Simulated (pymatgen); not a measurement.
# What a change of the lattice constants does to the lines of Sr

Strontium (Sr) in the cubic space group Fm3̄m; a = 6.085 Å. Kinematic patterns for Cu Kα₁ radiation (1.5406 Å), computed for this cell and for copies with all axes scaled by −1.0 % and +0.5 %.

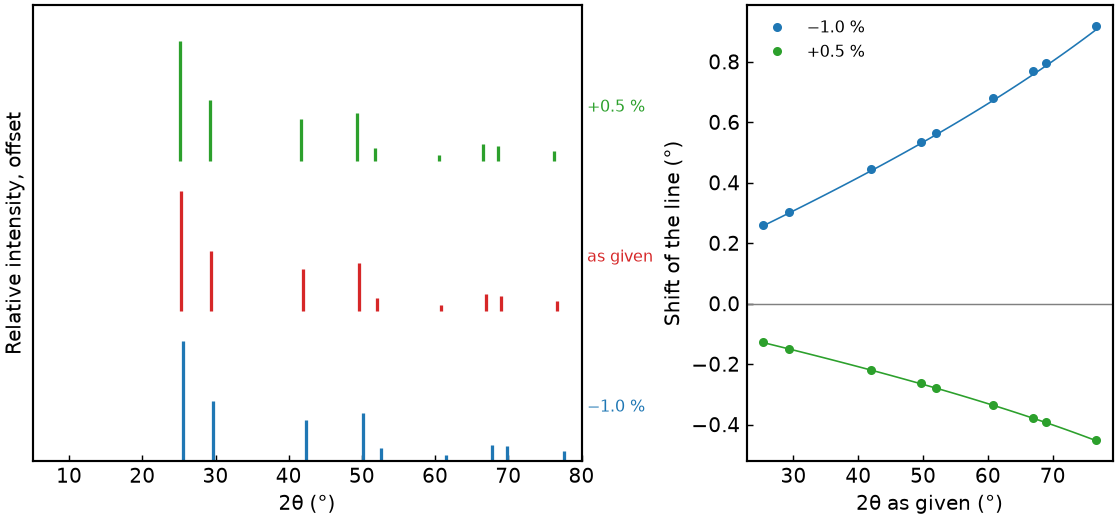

When every axis shrinks by 1.0 %, (111) at 25.33° moves by 0.26° and (422) at 76.66° by 0.92°. Differentiating Bragg's law gives Δ(2θ) = −2 tan θ · Δd/d (the curves on the right), so the same strain shifts lines at high angles most. That's why lattice constants are best taken from them.

What the underlying runs cost (pymatgen, X-ray powder pattern, Sr): 3 runs, 2.7 to 3 s each, on 1 thread of Arm Neoverse N1, shared host.
